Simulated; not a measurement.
**From PBE to G0W0: MgI2 (layers cut from the bulk crystal)**

Wanted: the gap of MgI2 (layers cut from the bulk crystal) with a many-body correction, and the time that it takes.

Program: an electronic-structure code. Level of theory: PBE, then G0W0 on it, plane waves, PAW. Results are calculated unless marked as measured.

### Step 1. Set-up

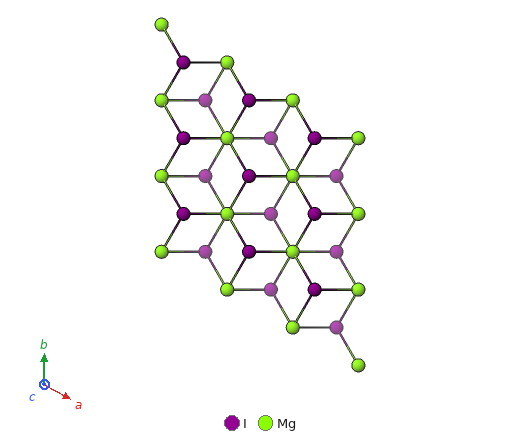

Start, viewed from above; iodine purple, magnesium green. 3×3×1 cells are drawn. Some periodic images of atoms are drawn too.

The cell holds 3 atoms: 2 I and 1 Mg. Cell: a = 4.140 Å, b = 4.140 Å, c = 34.100 Å, α = 90.0°, β = 90.0°, γ = 120.0°. It derives from MgI2. Vacuum lies along c.

The start is a generated structure, not a measured one. At the settings of the band run the largest force is still 0.09 eV/Å. Spin-orbit coupling is left out unless a step names it. The Coulomb interaction is cut off across the vacuum.

### Step 2. Relaxing the structure

The structure is relaxed first.

This step: DFT, PBE-D3(BJ), plane waves, PAW; PAW set soft_1.

File input.yaml:

```yaml
crystal:
  lattice:
    - [4.14, 0.0, 0.0]
    - [-2.07, 3.5853451717, 0.0]
    - [0.0, 0.0, 34.1]
  atoms:
    - { symbol: I, position: [0.66666667, 0.33333333, 0.4495601141] }
    - { symbol: Mg, position: [0.0, 0.0, 0.5] }
    - { symbol: I, position: [0.33333333, 0.66666667, 0.5504398859] }
  periodic: [true, true, false]
kpoints:
  mp_grid: { grid: [6, 6, 1] }
hamiltonian:
  xc: pbe
  dispersion: d3bj
  pseudopotentials: { kind: paw, paw: { folder: soft_1 } }
scf:
  occupations: { method: fermi_dirac, width: 0.02 }
relax:
  f_tol: 0.01
  max_steps: 100
  cell: {}
```

Launch:

```
dft run input.yaml --threads 3 --pin off --max-ram 92160MiB --backend cuda --events-out ev --progress --plain --runs-dir out --devices 1 --max-vram 13GiB
```

Numbers of over 12 decimals in the logs are rounded to 6 here.

Output:

```text
GPUs: using 1 of 1 available (devices: 1).
Engine: dft, x86_64-unknown-linux-gnu
Pseudopotentials: kind: paw
Pseudopotential: I, paw, valence charge 17, recommended cutoff 420 eV (normal), soft_1/I.paw
Pseudopotential: Mg, paw, valence charge 10, recommended cutoff 420 eV (normal), soft_1/Mg.paw
Functional definition: PBE
  parameter kappa = 0.804
  parameter beta = 0.066725
  exchange = pbe_x(kappa = kappa, mu = beta*pi^2/3)
  correlation = pbe_c(beta = beta)
device memory: the entry about to start is reckoned to put 3.7 GiB on a device that reports 41.6 GiB free (of which the cap on the GPU budget leaves the run 13.0 GiB)
GPU FFT provider: cuFFT
GPU libraries: cuBLAS 13.8.2, cuFFT 12.4.0, cuSOLVER 12.3.4
Crystal: 3 atoms, lattice volume = 506.158 Å³
Basis set: ecut = 420 eV, 9773 PW (Γ), exchange–correlation on 60×60×480 points (8 copies of the dense FFT grid, shifted against one another)
Bands: 27, of which v1, the nominal top of the filled ones, is band 22 counted from 1 (21 counted from 0)
Symmetry: 12 space group operations
Space group: P-3m1 (ITA 164), of the structure as read, at distance tolerance 8.0e-5 Å
k-points: 7 of 36
Non-local potential: I, projectors of the file, l = 0: 2, l = 1: 2, l = 2: 2, l = 3: 1
Non-local potential: Mg, projectors of the file, l = 0: 3, l = 1: 2, l = 2: 1
PAW form: soft (Blöchl's): semilocal exchange-correlation on the pseudo side does not see the compensation charge
PAW one-centre angular grid: I, 590 points (default); XC on 64 Gauss nodes
PAW one-centre angular grid: Mg, 110 points (default); XC on 64 Gauss nodes
Initial density: superposition of atomic densities (neutral atoms: chi_scale 0, normalization atom)
Initial wavefunctions: pseudopotential atomic-orbital guess
GPU buffer pool allocated for 216000 grid points (all kernels)
GPU transforms: local potential and band sums: pruned to the plane-wave sphere, on 27×27×225
Functional: x = pbe(κ = 0.804, μ = 0.219515), c = pbe(β = 0.066725)
iter 1 solved again at ethr=1.38e-3 eV; its pass at ethr=3.10e-3 eV (dr2=6.08e-1 eV) is discarded
SCF iter   1: F=—  HF=-16953.852068 eV  |F-HF|=—  |Δ(HF+E_count)|=         —  Δρ=7.53e-3  dr2=5.85e-1  ethr=1.38e-3  ⟨swp⟩=1.7  Hψ=1889  notcnv=0
preconditioner: auto → Resta (q_TF=auto, 1.816 Å⁻¹)  ε∞=1.4  [insulator: Δε(μ)=3.932 eV  Ē_g=10.178 eV  σ=0.020 eV  W_gap=1.00  n_scr=48 (ndim 8)  ℏωp=6.6 eV  f_vac=0.778  D(μ)=0.00/eV (n_scr^D=0)  ε∞_Penn≈1.4  vacuum switching on, ρ_ref=7.5e-3 e/Å³]
SCF iter   2: F=—  HF=-16953.713589 eV  |F-HF|=—  |Δ(HF+E_count)|=   1.38e-1  Δρ=3.55e-3  dr2=8.03e-2  ethr=1.33e-3  ⟨swp⟩=4.0  Hψ=331  notcnv=0  defer=1
SCF iter   3: F=—  HF=-16953.711204 eV  |F-HF|=—  |Δ(HF+E_count)|=   2.39e-3  Δρ=1.53e-3  dr2=2.69e-2  ethr=1.83e-4  ⟨swp⟩=5.1  Hψ=482  notcnv=0  defer=1
SCF iter   4: F=—  HF=-16953.707503 eV  |F-HF|=—  |Δ(HF+E_count)|=   3.70e-3  Δρ=5.37e-4  dr2=1.44e-3  ethr=6.12e-5  ⟨swp⟩=5.1  Hψ=455  notcnv=0  defer=2
SCF iter   5: F=—  HF=-16953.707690 eV  |F-HF|=—  |Δ(HF+E_count)|=   1.87e-4  Δρ=1.21e-4  dr2=3.83e-5  ethr=3.28e-6  ⟨swp⟩=2.7  Hψ=309  notcnv=0  defer=4
SCF iter   6: F=—  HF=-16953.707911 eV  |F-HF|=—  |Δ(HF+E_count)|=   2.21e-4  Δρ=1.61e-5  dr2=3.75e-6  ethr=8.70e-8  ⟨swp⟩=3.1  Hψ=312  notcnv=0  defer=4
SCF iter   7: F=-16953.707911 eV  HF=-16953.707911 eV  |F-HF|=2.45e-8  |Δ(HF+E_count)|=   3.51e-7  Δρ=2.38e-6  dr2=2.88e-8  ethr=2.27e-10  ⟨swp⟩=5.7  Hψ=1058  notcnv=0
SCF 1 converged in 7 iterations: F = -16953.707911 eV  dr2 = 2.88e-8
  greatest PAW one-centre occupation: 1.000 electrons in one spin orbital (limit 2), on the Mg atom at site 1 (counted from 0), in its partial waves of l = 0
relax step   1: F+E_penalty+E_count = -16953.70791059 eV  Δ(F+E_penalty+E_count) = +0.000e0 eV  max|allowed force component| = 2.016e-1 eV/Å  Δτ_max = 0.0000 Å  P = -0.371 N/m  Ω = 506.158 Å³  fix = [c, alpha, beta]  reactions: c -0.000 N/m  (7 SCF iters, dr2 threshold 1.00e-7 eV, accepted)
[...]
relax step   2: F+E_penalty+E_count = -16953.71204826 eV  Δ(F+E_penalty+E_count) = -4.138e-3 eV  max|allowed force component| = 1.408e-1 eV/Å  Δτ_max = 0.0710 Å  P = +0.067 N/m  Ω = 508.172 Å³  energy of the carried Pulay correction = -2.546e-5 eV  fix = [c, alpha, beta]  reactions: c +0.000 N/m  (6 SCF iters, dr2 threshold 3.00e-7 eV, accepted)
[...]
relax step   3: F+E_penalty+E_count = -16953.71626623 eV  Δ(F+E_penalty+E_count) = -4.218e-3 eV  max|allowed force component| = 6.251e-3 eV/Å  Δτ_max = 0.0311 Å  P = -0.086 N/m  Ω = 506.245 Å³  energy of the carried Pulay correction = -1.112e-6 eV  fix = [c, alpha, beta]  reactions: c -0.000 N/m  (5 SCF iters, dr2 threshold 3.00e-7 eV, accepted)
[...]
relax step   4: F+E_penalty+E_count = -16953.71636710 eV  Δ(F+E_penalty+E_count) = -1.009e-4 eV  max|allowed force component| = 3.110e-3 eV/Å  Δτ_max = 0.0004 Å  P = -0.051 N/m  Ω = 505.485 Å³  energy of the carried Pulay correction = +8.520e-6 eV  fix = [c, alpha, beta]  reactions: c -0.000 N/m  (4 SCF iters, dr2 threshold 1.02e-8 eV, accepted)
[...]
relax step   5: F+E_penalty+E_count = -16953.71642863 eV  Δ(F+E_penalty+E_count) = -6.152e-5 eV  max|allowed force component| = 8.491e-5 eV/Å  Δτ_max = 0.0007 Å  P = -0.006 N/m  Ω = 504.503 Å³  energy of the carried Pulay correction = +2.098e-5 eV  fix = [c, alpha, beta]  reactions: c -0.000 N/m  (5 SCF iters, dr2 threshold 3.56e-9 eV, accepted)
[...]
relax step   6: F+E_penalty+E_count = -16953.71641239 eV  Δ(F+E_penalty+E_count) = +1.624e-5 eV  max|allowed force component| = 8.804e-5 eV/Å  Δτ_max = 0.0000 Å  P = -0.006 N/m  Ω = 504.503 Å³  fix = [c, alpha, beta]  reactions: c -0.000 N/m  stress off target by 6.09e-3 N/m on what of the cell is left free  SCF on the basis re-selected at this cell (its energy is not comparable with the rows above)  (5 SCF iters)
basis re-selected at this cell: Δ(F+E_penalty+E_count) = +1.624e-5 eV, ΔP = +0.000 N/m vs the last step (what re-selecting the basis moved, of the pressure what is left beyond the Pulay correction that the steps carried, after the strain that the cell walked since its last selection, with what the two solves' SCF thresholds leave and, on support functions, any second-order correction that the steps lacked; it is no m [...]
SCF converged after 5 iterations
Free energy (F): -16953.716412 eV
Harris-Foulkes:  -16953.716412 eV  (|F-HF|=1.46e-11)
Internal energy: -16953.716412 eV  (E = F + TS)
E sigma→0 (E₀):  -16953.716412 eV
Fermi energy:    -4.528842 eV
--- Per-component energies (eV) ---
  E_band       = -1615.873812
  E_kinetic    = 389.189294
  E_local      = -85593.001622  (includes V_loc(G=0)·N_el)
  E_nonlocal   = 426.902087
  E_hartree    = 42061.197140
  E_xc         = -242.531372
  E_vxc        = -256.553703  (∫ρ·V_xc dr)
  E_paw        = -9870.598573  (= ΣΔE_a)
  E_vpaw       = -704.798914  (= ΣTr[D̂ρ^β])
  E_aug_tail   = -0.005134  (compensation charges beyond the density's cutoff)
  E_ewald      = 35875.836259
  E_disp       = -0.704491  (pairwise vdW)
  E_smearing   = -0.000000  (= −TS)
  E_closure    = -0.000000  (closes the sum)
  Σ components = -16953.716412   (vs F -16953.716412, Δ=0.00e0)
--- Forces (eV/Å), atoms counted from 1 ---
  atom   1  I      0.00000000    -0.00000000    -0.00008804
  atom   2  Mg     0.00000000     0.00000000     0.00000000
  atom   3  I      0.00000000     0.00000000     0.00008804
  max |Σ_I F_I| component: 2.71e-20 eV/Å
--- 2D stress c σ (N/m, compression-positive) ---
       -0.006091       0.000000      -0.000000
        0.000000      -0.006091      -0.000000
       -0.000000      -0.000000      -0.000000
  P = ½ c Tr σ = -0.0061 N/m
--- Band table (eV; the first three rows and the last of 7) ---
  k-point 0: bands = [... 18 lower, -6.6170, -6.6170, -6.3451, -6.3451, -2.2596, -1.3988 (-1.3988°), -0.3945 (-0.3962°), -0.3206, ... 1 higher]
  k-point 1: bands = [... 18 lower, -7.1519, -6.9378, -6.9119, -6.4374, -1.6069 (-1.6069°), -0.8622 (-0.8622°), -0.2744 (-0.2748°), -0.1594, ... 1 higher]
  k-point 2: bands = [... 18 lower, -7.9055, -7.3405, -6.9739, -6.6908, -2.2523, -0.8735, -0.3705 (-0.3705°), 0.5234, ... 1 higher]
  k-point 6: bands = [... 18 lower, -8.8179, -8.3295, -7.1620, -7.1620, -1.9238, 0.0584, 0.0584, 1.6950, ... 1 higher]
  ° read free of the cell's end (the report's vacuum.weakly_bound_levels)
--- Relaxed structure (5 steps of the walk, 5 accepted, 1 SCFs on fresh bases) ---
  F+E_penalty+E_count = -16953.71641239 eV   max|allowed force component| = 8.804e-5 eV/Å   (the final SCF, on the basis selected at the relaxed cell)
  cell:  # Å, volume = 504.5033 Å³
    - [4.133229, 0.0, 0]
    - [-2.066615, 3.579482, 0]
    - [0, 0, 34.1]
  atoms:
    - { symbol: I, position: [0.666667, 0.333333, 0.450696] }
    - { symbol: Mg, position: [0, 0, 0.5] }
    - { symbol: I, position: [0.333333, 0.666667, 0.549304] }
```

The job ended after 20 s (1 × NVIDIA H100 80GB HBM3 (shared by 6 runs) with 3 threads of AMD EPYC 7R13 (Zen 3), shared host; peak memory 1 GiB).

Step by step:

```tsv
step	energy less that of the first step (eV)	largest force component (eV/Å)	volume (Å³)
1	0.0000	0.2016	506.16
2	-0.0041	0.1408	508.17
3	-0.0084	0.0063	506.25
4	-0.0085	0.0031	505.49
5	-0.0085	0.0001	504.50
6*	-0.0085	0.0001	504.50
```

Relaxation steps marked * repeat the geometry before them on a plane-wave basis chosen anew for their cell, so energy and pressure can jump there.

The run keeps the 12 symmetry operations that it works with, so distortions that break them were not tested.

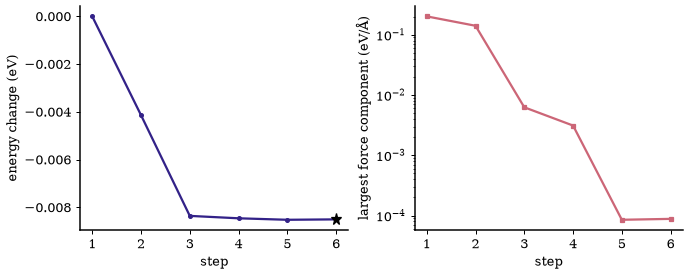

Energy and largest force along the relaxation. Stars mark steps on a basis chosen anew.

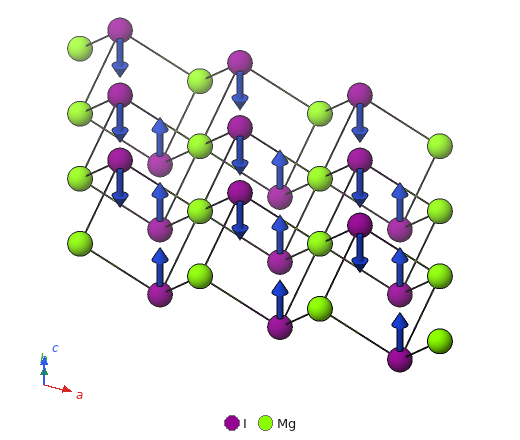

Displacements in the relaxation, exaggerated, measured against the changing cell; the longest in the cell stands for 0.04 Å. 3×3×1 cells are drawn. Some periodic images of atoms are drawn too.

```tsv
cell as run	before	after	change
a (Å)	4.140	4.133	-0.2 %
b (Å)	4.140	4.133	-0.2 %
```

The atoms that moved most (Å, along periodic axes as changes of fractional coordinates times the final cell, across vacuum about the mean position):

```tsv
atom	dx	dy	dz	length
I1	0.000	0.000	0.039	0.039
I3	0.000	0.000	-0.039	0.039
```

The relaxed structure:

```xyz
3
Lattice="4.1332 0.0000 0.0000 -2.0666 3.5795 0.0000 0.0000 0.0000 34.1000" Properties=species:S:1:pos:R:3
I     2.0666    1.1932   15.3687
Mg    0.0000    0.0000   17.0500
I     0.0000    2.3863   18.7313
```

The program's warnings for this run: band table not solved further.

### Step 3. Bands along the symmetry lines

Levels along a band path and on the mesh show where this functional puts the band edges.

This step: DFT, PBE, plane waves, PAW; PAW set soft_1.

The cell differs from the one that the last finished run ended in (c 34.100 → 29.900 Å).

File input.yaml:

```yaml
crystal:
  lattice:
    - [4.1332292702, 0.0, 0.0]
    - [-2.0666146351, 3.5794815476, 0.0]
    - [0.0, 0.0, 29.9]
  atoms:
    - { symbol: I, position: [0.6666666667, 0.3333333333, 0.4437708976] }
    - { symbol: Mg, position: [0.0, 0.0, 0.5] }
    - { symbol: I, position: [0.3333333333, 0.6666666667, 0.5562291024] }
  periodic: [true, true, false]
kpoints:
  mp_grid: { grid: [6, 6, 1] }
  band_path:
    path:
      - [0, 0, 0]
      - [0.5, 0, 0]
      - [0.3333333333333, 0.3333333333333, 0]
      - [0, 0, 0]
    npoints: 10
hamiltonian:
  xc: pbe
  pseudopotentials: { kind: paw, paw: { folder: soft_1 } }
scf:
  occupations: { method: fermi_dirac, width: 0.02 }
  n_extra_bands: 5
output:
  eigenvalues: true
  forces: true
  stress: true
  write_density: true
  write_potential: true
  elf: true
  volumetric_format: npy
```

Output:

```text
[...]
GPUs: using 1 of 1 available (devices: 1).
[...]
GPU FFT provider: cuFFT
GPU libraries: cuBLAS 13.8.2, cuFFT 12.4.0, cuSOLVER 12.3.4
Crystal: 3 atoms, lattice volume = 442.365 Å³
Basis set: ecut = 420 eV, 8547 PW (Γ), exchange–correlation on 60×60×400 points (8 copies of the dense FFT grid, shifted against one another)
Bands: 27, of which v1, the nominal top of the filled ones, is band 22 counted from 1 (21 counted from 0)
Symmetry: 12 space group operations
[...]
k-points: 7 of 36
[...]
GPU buffer pool allocated for 180000 grid points (all kernels)
[...]
SCF iter   7: F=-16953.011920 eV  HF=-16953.011920 eV  |F-HF|=3.15e-8  |Δ(HF+E_count)|=   2.07e-7  Δρ=2.65e-6  dr2=2.94e-8  ethr=2.27e-10  ⟨swp⟩=19.4  Hψ=2263  notcnv=0
SCF 1 converged in 7 iterations: F = -16953.011920 eV  dr2 = 2.94e-8
  Residual-converged pass: ⟨swp⟩=1.1  Hψ=218  notcnv=0  max |occ|·‖R‖ = 7.0e-9 eV (tolerance 1.0e-8 eV)  dr2=2.94e-8  dr2_onsite=6.22e-9  max |Δocc| = 0.0e0
[...]
NSCF: frozen V_eff on 31 k-points
SCF converged after 7 iterations
Free energy (F): -16953.011920 eV
[...]
Internal energy: -16953.011920 eV  (E = F + TS)
E sigma→0 (E₀):  -16953.011920 eV
Fermi energy:    -4.528779 eV
[...]
--- Forces (eV/Å), atoms counted from 1 ---
  atom   1  I      0.00000000    -0.00000000    -0.08538936
  atom   2  Mg     0.00000000     0.00000000     0.00000000
  atom   3  I      0.00000000     0.00000000     0.08538936
  max |Σ_I F_I| component: 9.25e-18 eV/Å
--- 2D stress c σ (N/m, compression-positive) ---
        0.832502       0.000000       0.000000
        0.000000       0.832502       0.000000
        0.000000       0.000000       0.000000
  P = ½ c Tr σ = 0.8325 N/m
--- Band table (eV; the first three rows and the last of 7) ---
  k-point 0: bands = [... 18 lower, -6.6169, -6.6169, -6.3450, -6.3450, -2.2596, -1.3988 (-1.3988°), -0.3890 (-0.3957°), -0.3141, ... 1 higher]
  k-point 1: bands = [... 18 lower, -7.1518, -6.9377, -6.9118, -6.4373, -1.6068 (-1.6068°), -0.8621 (-0.8622°), -0.2725 (-0.2746°), -0.1582, ... 1 higher]
  k-point 2: bands = [... 18 lower, -7.9055, -7.3404, -6.9738, -6.6907, -2.2523, -0.8735, -0.3704 (-0.3704°), 0.5238, ... 1 higher]
  k-point 6: bands = [... 18 lower, -8.8179, -8.3294, -7.1619, -7.1619, -1.9237, 0.0585, 0.0585, 1.6951, ... 1 higher]
  ° read free of the cell's end (the report's vacuum.weakly_bound_levels)
```

The job ended after 7 s (1 × NVIDIA H100 80GB HBM3 (shared by 6 runs) with 3 threads; peak memory 1.1 GiB; 11 s of CPU time).

Numbers from this step:

- filled bands: 22
- gap: 3.640 eV
- valence top at: Γ
- conduction bottom at: M
- least direct gap: 4.085 eV
- cell height: 29.9 Å
- thickness between outer atoms: 3.363 Å
- ionisation potential (top face): 6.345 eV
- electron affinity (top face): 2.705 eV

Over mesh and path the gap is 3.640 eV, from k = Γ to k = (0.500, 0.000, 0.000). The least direct gap found is 4.085 eV, at k = Γ.

Electronic bands along the path, in eV, zero at the top of the highest nominally filled band:

```tsv
point	band 19	band 20	band 21	band 22	band 23	band 24	band 25	band 26
Γ	-0.27	-0.27	0.00	0.00	4.09	4.95	5.96	6.03
M	-1.43	-1.17	-0.76	-0.47	3.64	5.46	5.62	6.53
K	-2.47	-1.98	-0.82	-0.82	4.42	6.40	6.40	8.04
Γ	-0.27	-0.27	0.00	0.00	4.09	4.95	5.96	6.03
```

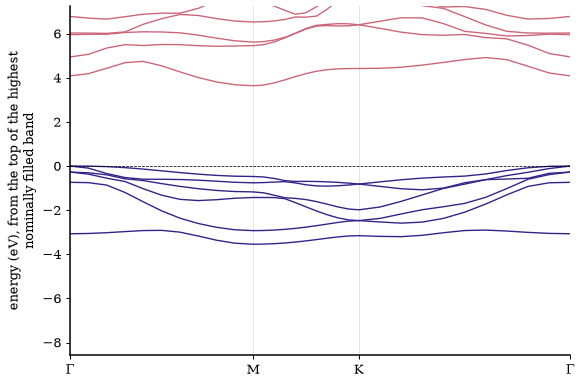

Electronic bands along the path; lines of filled and empty bands in two colours.

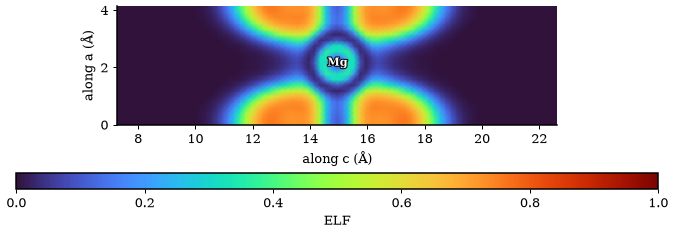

ELF in the ca plane at fractional y = 0.000, with atoms of Mg within 0.2 Å of it. It is the smooth field of the valence electrons, not physical close to the nuclei. The map starts off the cell's origin, so that atoms lie inside it. The far vacuum is left out of the map.

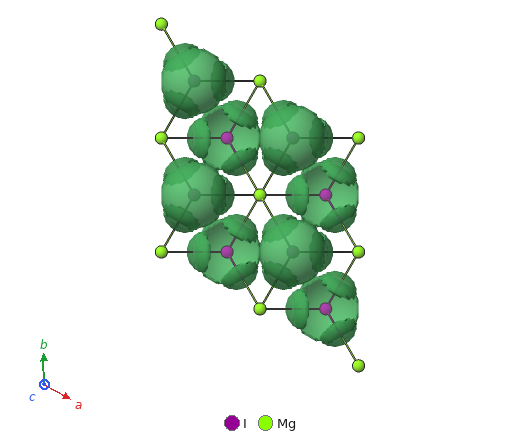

Surface of ELF = 0.75. 2×2×1 cells are drawn.

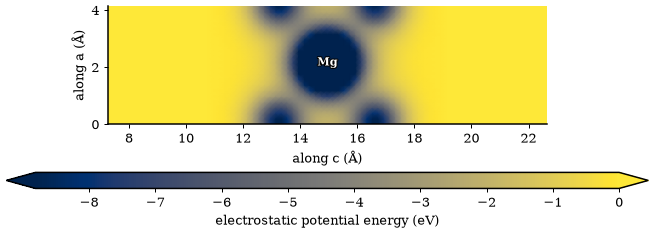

Electrostatic potential energy in the ca plane at fractional y = 0.000, with atoms of Mg within 0.2 Å of it. With pseudopotentials it is smooth inside the atoms' cores, unlike the true potential. The map starts off the cell's origin, so that atoms lie inside it. The far vacuum is left out of the map.

(Part 1 of 2 ends here.)

[Paths, hosts, dates, memory and timing lines, banners, echoed tables and standing remarks are left out of the program output.]

[Logs are printed without paths, hosts, clocks, repeated set-up lines and the standing remarks that a program may print on its own settings, such as how far it seeks lower states.]

[Runs of the session that timed out or met a known fault of the program may be left out.]

[Cells called generated may have been cut or substituted from an entry of the Crystallography Open Database or the Materials Project.]

[Hosts, paths, dates, database ids (printed as entryN), source tags and the programs' standing remarks are cut or masked in the printed files.]
